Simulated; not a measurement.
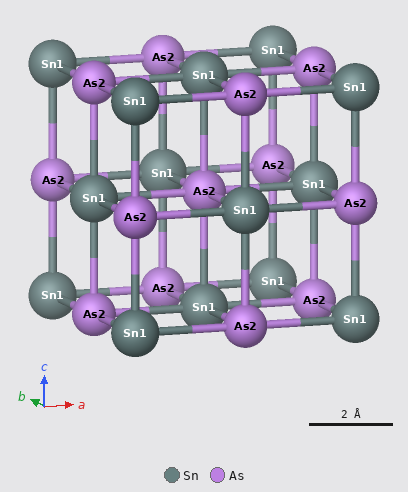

Fig. 1: The structure as given in the input (ball-and-stick view of the cell 4 times as large as that of the calculation, set on its symmetry axes, seen slightly off an axis; atoms are numbered from 1 in the order of the input). Near neighbours in the crystal (not all of them lie inside the picture): Sn has 6 As at 2.84 Å; As has 6 Sn at 2.84 Å.

**SnAs: single-point calculation**

System: SnAs (2 atoms in the cell).
Method: DFT PBE, scalar-relativistic, plane waves, PAW, no spin polarisation.

The structure derives from an entry of the Crystallography Open Database. It belongs to a series of runs on one base structure; here: input drawn at random. Figures and captions count atoms from 1; the log counts them from 0 in places.

Output:
```
scf.n_extra_bands = 2 over 15 filled bands (N_el = 29.0): the run solves 17 bands
Engine: dft, x86_64-unknown-linux-gnu
Pseudopotentials: kind: paw
Pseudopotential: Sn, paw, valence charge 14, recommended cutoff 420 eV (normal), Sn.paw
Pseudopotential: As, paw, valence charge 15, recommended cutoff 420 eV (normal), As.paw
Functional definition: PBE
  parameter kappa = 0.804
  parameter beta = 0.06672455060314922
  exchange = pbe_x(kappa = kappa, mu = beta*pi^2/3)
  correlation = pbe_c(beta = beta)
Crystal: 2 atoms, lattice volume = 45.837 Å³
Basis set: ecut = 420 eV, 893 PW (Γ), exchange–correlation on 108×108×108 points (64 copies of the dense FFT grid, shifted against one another)
Bands: 17, of which v1, the nominal top of the filled ones, is band 15 counted from 1 (14 counted from 0)
Symmetry: 48 space group operations
Space group: Fm-3m (ITA 225), of the structure as read, at distance tolerance 3.6e-5 Å
k-points: 8 of 64
Non-local potential: Sn, projectors of the file, l = 0: 2, l = 1: 2, l = 2: 2, l = 3: 2
Non-local potential: As, projectors of the file, l = 0: 2, l = 1: 2, l = 2: 3, l = 3: 1
PAW form: soft (Blöchl's): semilocal exchange-correlation on the pseudo side does not see the compensation charge
PAW one-centre angular grid: Sn, 590 points (default); XC on 64 Gauss nodes
PAW one-centre angular grid: As, 590 points (default); XC on 64 Gauss nodes
Initial density: superposition of atomic densities (neutral atoms: chi_scale 0, normalization atom), corrected by the library's trained network
Initial wavefunctions: pseudopotential atomic-orbital guess
Functional: x = pbe(κ = 0.804, μ = 0.2195149727645171), c = pbe(β = 0.06672455060314922)
SCF iter   1: F=—  HF=-10880.450076 eV  |F-HF|=—  |Δ(HF+E_count)|=         —  Δρ=1.25e-3  dr2=5.01e-4  ethr=1.77e-3  ⟨swp⟩=5.5  Hψ=612  notcnv=0
preconditioner: auto → none  [insulator: Δε(μ)=0.921 eV  Ē_g=17.057 eV  σ=0.100 eV  W_gap=0.75  n_scr=14 (ndim 8)  ℏωp=23.9 eV  f_vac=0.000  D(μ)=1.12/eV (n_scr^D=8)  ε∞_Penn≈3.0]
SCF iter   2: F=—  HF=-10880.449271 eV  |F-HF|=—  |Δ(HF+E_count)|=   8.06e-4  Δρ=5.22e-4  dr2=6.52e-5  ethr=1.73e-6  ⟨swp⟩=2.0  Hψ=272  notcnv=0
SCF iter   3: F=—  HF=-10880.449282 eV  |F-HF|=—  |Δ(HF+E_count)|=   1.14e-5  Δρ=2.34e-4  dr2=1.16e-5  ethr=2.25e-7  ⟨swp⟩=2.0  Hψ=251  notcnv=0
SCF iter   4: F=—  HF=-10880.449292 eV  |F-HF|=—  |Δ(HF+E_count)|=   9.70e-6  Δρ=4.92e-5  dr2=8.01e-7  ethr=3.99e-8  ⟨swp⟩=2.0  Hψ=156  notcnv=0
iter 5 did not close the SCF: its close was put off for the readings that it lacked (scf_convergence_deferred on its scf_iter line)
SCF iter   5: F=-10880.449292 eV  HF=-10880.449292 eV  |F-HF|=5.96e-8  |Δ(HF+E_count)|=   3.49e-7  Δρ=1.22e-5  dr2=4.46e-8  ethr=2.76e-9  ⟨swp⟩=2.0  Hψ=172  notcnv=0
SCF iter   6: F=-10880.449292 eV  HF=-10880.449292 eV  |F-HF|=3.33e-9  |Δ(HF+E_count)|=   2.80e-8  Δρ=1.94e-6  dr2=2.52e-9  ethr=1.54e-10  ⟨swp⟩=2.5  Hψ=517  notcnv=0
SCF 1 converged in 6 iterations: F = -10880.449292 eV  dr2 = 2.52e-9
  greatest PAW one-centre occupation: 0.999 electrons in one spin orbital (limit 2), on the As atom at site 1 (counted from 0), in its partial waves of l = 2
SCF converged after 6 iterations
Free energy (F): -10880.449292 eV
Harris-Foulkes:  -10880.449292 eV  (|F-HF|=3.33e-9)
Internal energy: -10880.443675 eV  (E = F + TS)
E sigma→0 (E₀):  -10880.446483 eV
Entropy (-TS):   -0.005618 eV (-2.809 meV/atom)
Fermi energy:    10.880211 eV
--- Per-component energies (eV) ---
  E_band       = -287.706699
  E_kinetic    = 290.894431
  E_local      = -2440.024634  (includes V_loc(G=0)·N_el)
  E_nonlocal   = -702.702048
  E_hartree    = 1432.064687
  E_xc         = -462.449528
  E_vxc        = -176.264403  (∫ρ·V_xc dr)
  E_paw        = -5971.899733  (= ΣΔE_a)
  E_vpaw       = -123.739690  (= ΣTr[D̂ρ^β])
  E_aug_tail   = 0.000008  (compensation charges beyond the density's cutoff)
  E_ewald      = -3026.326858
  E_smearing   = -0.005618  (= −TS)
  E_closure    = 0.000000  (closes the sum)
  Σ components = -10880.449292   (vs F -10880.449292, Δ=0.00e0)
--- Forces (eV/Å), atoms counted from 1 ---
  atom   1  Sn    -0.00000000     0.00000000     0.00000000
  atom   2  As     0.00000000     0.00000000     0.00000000
  max |Σ_I F_I| component: 1.84e-30 eV/Å
--- Stress (GPa, compression-positive) ---
        4.308873      -0.000000       0.000000
        0.000000       4.308873       0.000000
       -0.000000      -0.000000       4.308873
  P = ⅓ Tr σ = 4.3089 GPa (43.089 kbar)
--- Band table (eV; the first three rows and the last of 8) ---
  k-point 0: bands = ["-24.0242", "-24.0242", "-24.0177", "-24.0177", "-24.0177", "-10.1516", "-10.1516", "-10.1448", "-10.1448", "-10.1448", "-1.8838", "8.9789", "10.3466", "10.3466", "10.3466", "17.0560", "17.0560"]
  k-point 1: bands = ["-24.0239", "-24.0239", "-24.0175", "-24.0172", "-24.0172", "-10.1603", "-10.1603", "-10.1432", "-10.1331", "-10.1331", "-1.1345", "5.5521", "10.4687", "10.4687", "12.1943", "14.4901", "14.4901"]
  k-point 2: bands = ["-24.0236", "-24.0236", "-24.0173", "-24.0167", "-24.0167", "-10.1697", "-10.1697", "-10.1419", "-10.1205", "-10.1205", "0.2756", "2.8592", "10.8325", "10.8325", "12.3845", "12.8295", "12.8295"]
  k-point 7: bands = ["-24.0244", "-24.0234", "-24.0171", "-24.0171", "-24.0160", "-10.1900", "-10.1520", "-10.1350", "-10.1350", "-10.1096", "1.0708", "4.3372", "6.5162", "6.5162", "12.4250", "13.6926", "17.4908"]
```

This output came from the following input.

The input:
```yaml
crystal:
  lattice:
    - [0.0, 2.8405, 2.8405]
    - [2.8405, 0.0, 2.8405]
    - [2.8405, 2.8405, 0.0]
  atoms:
    - { symbol: Sn, position: [0.0, 0.0, 0.0] }
    - { symbol: As, position: [0.5, 0.5, 0.5] }
basis:
  ecutwfc: 420
  xc_grid: 4
kpoints:
  mp_grid: { grid: [4, 4, 4] }
hamiltonian:
  xc: pbe
scf:
  occupations: { method: gaussian, width: 0.1 }
  n_extra_bands: 2
  max_iter: 20
output:
  forces: true
  stress: true
  eigenvalues: true
```

Command:
```bash
dft run input.yaml --threads 1 --pin off --max-ram 1331MiB --backend cpu --events-out ev --progress --plain --runs-dir out
```

Key numbers:

```tsv
quantity	value
outcome	converged
space group (tolerance 0.01 Å)	Fm-3m (225)
electrons treated	29
free energy	−10880.4493 eV
Fermi energy	10.880 eV
gap on the k-point mesh	none (metallic)
pressure	4.31 GPa
largest force (length of the vector)	under 0.001 eV/Å
hardware	1 thread of an x86-64 CPU, shared host
wall time	2.4 s
peak memory	0.35 GiB
```
